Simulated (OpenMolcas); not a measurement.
# Multiconfigurational calculation, with input and output: Cu³⁺

Cu³⁺, among 6 point charges of −2 e at 1.76 Å, trigonal antiprism (D3d), axial distortion 0.86, whose field is part of the energies. Computed at this level: state-averaged SS-CASPT2, IPEA shift 0.25, imaginary shift 0.1 hartree, closed shells 3s 3p correlated, active space 8 electrons in the shell 3d, basis ANO-RCC-VDZP, DKH2 scalar Hamiltonian, spin-orbit coupling by RASSI with atomic mean-field integrals (OpenMolcas).

### Input
```
&GATEWAY
Coord
1

Cu 0.0 0.0 0.0
Basis=ANO-RCC-VDZP
Group=XYZ
NoMove
AngMom=0.0 0.0 0.0
AMFI
XField
3 Angstrom 0
0.000000 1.288703 1.198685 -2.000000
1.116049 -0.644351 1.198685 -2.000000
1.116049 0.644351 -1.198685 -2.000000
&SEWARD
&RASSCF
FileOrb=start.orb
Symmetry=1
Spin=3
nActEl=8 0 0
Inactive=3 6
Ras2=5 0
CIRoot=10 10 1
SDav=10
CIMx=300
Iter=120 100
PrWF=0.3
OrbListing=Nothing
MaxOrb=0
>>> COPY $Project.JobIph JOB001
&RASSCF
FileOrb=start.orb
Symmetry=1
Spin=1
nActEl=8 0 0
Inactive=3 6
Ras2=5 0
CIRoot=15 15 1
SDav=15
CIMx=300
Iter=120 100
PrWF=0.3
OrbListing=Nothing
MaxOrb=0
>>> COPY $Project.JobIph JOB002
&RASSI
NrOfJobIphs=2 10 15
1 2 3 4 5 6 7 8 9 10
1 2 3 4 5 6 7 8 9 10 11 12 13 14 15
IphNames
JOB001
JOB002
EJob
SpinOrbit
DIPRint=1.0
SOCoupling=1000.0
Subsets=2
Property=9
'ANGMOM' 1 'ANGMOM' 2 'ANGMOM' 3 'MLTPL  1' 1 'MLTPL  1' 2 'MLTPL  1' 3
'AMFI' 1 'AMFI' 2 'AMFI' 3
SOProperty=3
'ANGMOM' 1 'ANGMOM' 2 'ANGMOM' 3
>>> COPY JOB001 $Project.JobIph
&CASPT2
Multistate=10 1 2 3 4 5 6 7 8 9 10
NoMult
Frozen=2 3
IPEA=0.25
Imaginary=0.1
MaxIter=60
WThr=0.0 0.3 0.05
PrWF=0.5
NoMix
>>> COPY JOB002 $Project.JobIph
&CASPT2
Multistate=15 1 2 3 4 5 6 7 8 9 10 11 12 13 14 15
NoMult
Frozen=2 3
IPEA=0.25
Imaginary=0.1
MaxIter=60
WThr=0.0 0.3 0.05
PrWF=0.5
NoMix
```

The file start.orb holds starting orbitals from an earlier step. A driver script formed the levels outside the program, from RASSI's spin-orbit matrix and the CASPT2 energies (for multi-state variants, the effective Hamiltonian), averaged over the components of each term or state. The log and the time are those of the CASPT2 step.

Command:
```bash
OMP_NUM_THREADS=1 MOLCAS_MEM=1689 MOLCAS_PROJECT=a pymolcas a.inp > a.log  # once for each step of the input, in one work folder
```

### Log (extracts)
```
--- CASPT2 ---
Orbital specifications:
      -----------------------

      Symmetry species                           1   2
                                                ag  au
      Frozen orbitals                            2   3
      Inactive orbitals                          1   3
      Active orbitals                            5   0
      Secondary orbitals                         7  13
      Deleted orbitals                           0   0
      Number of basis functions                 15  19
Type of calculation                        SS-CASPT2
      Fock operator                              state-specific
      IPEA shift                                 0.25
      Real shift                                 0.00
      Imaginary shift                            0.10
      The input orbitals will be transformed to quasi-canonical
Reference energy:       -1661.7828817583
      E2 (Non-variational):      -0.4236767595
      Shift correction:          -0.0000838811
      E2 (Variational):          -0.4237606406
      Total energy:           -1662.2066423989
      Residual norm:              0.0000003893
      Reference weight:           0.94842
      Contributions to the CASPT2 correlation energy
      Active & Virtual Only:         -0.2070925275
      One Inactive Excited:          -0.1670547403
      Two Inactive Excited:          -0.0495294917
Reference energy:       -1661.7629578187
      E2 (Non-variational):      -0.4229305657
      Shift correction:          -0.0000845168
      E2 (Variational):          -0.4230150825
      Total energy:           -1662.1859729013
      Residual norm:              0.0000003153
      Reference weight:           0.94832
      Contributions to the CASPT2 correlation energy
      Active & Virtual Only:         -0.2062235488
      One Inactive Excited:          -0.1671017009
      Two Inactive Excited:          -0.0496053161
::    CASPT2 Root  1     Total energy:  -1662.20664240
::    CASPT2 Root  2     Total energy:  -1662.18597290
::    CASPT2 Root  3     Total energy:  -1662.18601878
::    CASPT2 Root  4     Total energy:  -1662.17120096
::    CASPT2 Root  5     Total energy:  -1662.16154384
::    CASPT2 Root  6     Total energy:  -1662.15354485
::    CASPT2 Root  7     Total energy:  -1662.15342814
::    CASPT2 Root  8     Total energy:  -1662.09629836
::    CASPT2 Root  9     Total energy:  -1662.09629184
::    CASPT2 Root 10     Total energy:  -1662.04771128
--- CASPT2 ---
Orbital specifications:
      -----------------------

      Symmetry species                           1   2
                                                ag  au
      Frozen orbitals                            2   3
      Inactive orbitals                          1   3
      Active orbitals                            5   0
      Secondary orbitals                         7  13
      Deleted orbitals                           0   0
      Number of basis functions                 15  19
Type of calculation                        SS-CASPT2
      Fock operator                              state-specific
      IPEA shift                                 0.25
      Real shift                                 0.00
      Imaginary shift                            0.10
      The input orbitals will be transformed to quasi-canonical
Reference energy:       -1661.6891057682
      E2 (Non-variational):      -0.4368811913
      Shift correction:          -0.0000891592
      E2 (Variational):          -0.4369703505
      Total energy:           -1662.1260761187
      Residual norm:              0.0000002629
      Reference weight:           0.94613
      Contributions to the CASPT2 correlation energy
      Active & Virtual Only:         -0.2117004135
      One Inactive Excited:          -0.1691543652
      Two Inactive Excited:          -0.0560264126
Reference energy:       -1661.6891057616
      E2 (Non-variational):      -0.4369187706
      Shift correction:          -0.0000892846
      E2 (Variational):          -0.4370080552
      Total energy:           -1662.1261138168
      Residual norm:              0.0000003697
      Reference weight:           0.94612
      Contributions to the CASPT2 correlation energy
      Active & Virtual Only:         -0.2117381197
      One Inactive Excited:          -0.1691432723
      Two Inactive Excited:          -0.0560373786
::    CASPT2 Root  1     Total energy:  -1662.12607612
::    CASPT2 Root  2     Total energy:  -1662.12611382
::    CASPT2 Root  3     Total energy:  -1662.10687245
::    CASPT2 Root  4     Total energy:  -1662.10679806
::    CASPT2 Root  5     Total energy:  -1662.09171067
::    CASPT2 Root  6     Total energy:  -1662.07895042
::    CASPT2 Root  7     Total energy:  -1662.07050831
::    CASPT2 Root  8     Total energy:  -1662.07053780
::    CASPT2 Root  9     Total energy:  -1662.05307960
::    CASPT2 Root 10     Total energy:  -1662.05303292
::    CASPT2 Root 11     Total energy:  -1662.05012144
::    CASPT2 Root 12     Total energy:  -1662.04983776
::    CASPT2 Root 13     Total energy:  -1662.00565583
::    CASPT2 Root 14     Total energy:  -1662.00581706
::    CASPT2 Root 15     Total energy:  -1661.89070486
```

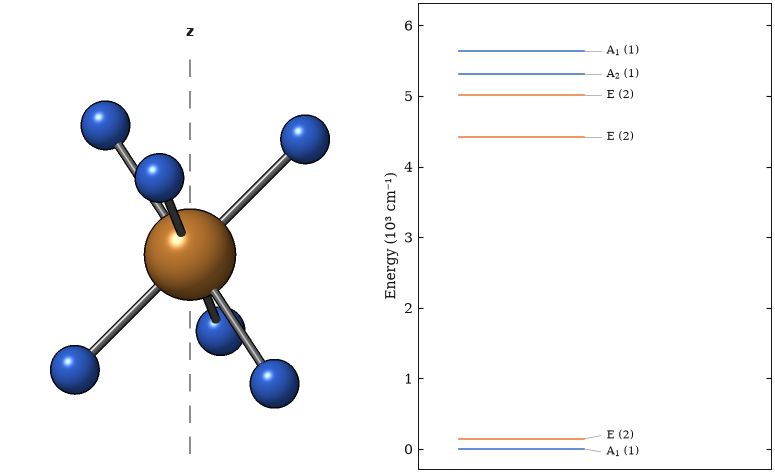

*Cu³⁺ (3d⁸) among 6 point charges of −2 e at 1.76 Å, arranged as: trigonal antiprism (D3d), axial distortion 0.86, with its levels. Labels give the representation in O, Td, D4 or D3 as the site allows (double group for half-integer spin) where it could be assigned and, in brackets, the degeneracy; spin-free states, where drawn, share the zero of the spin-orbit levels.*

The ground level is A₁, non-degenerate, 100 % from states of spin multiplicity 3. The next level lies at 145 cm⁻¹ (E).

### Key numbers

- outcome: converged
- energy of the lowest spin-free term: −1662.20664 hartree
- energy of the lowest spin-orbit level: −1662.20874 hartree
- CASPT2 correlation energy: −0.4238 hartree
- largest spread among components of a term: 35.4 cm⁻¹
- lowest reference weight: 0.942
- hardware: 1 thread of Intel Xeon (Granite Rapids), 10 GiB of memory available, shared host
- wall time: 1 s

### Remarks

Caveats: point charges lack covalency, field too small at true ligand charges.
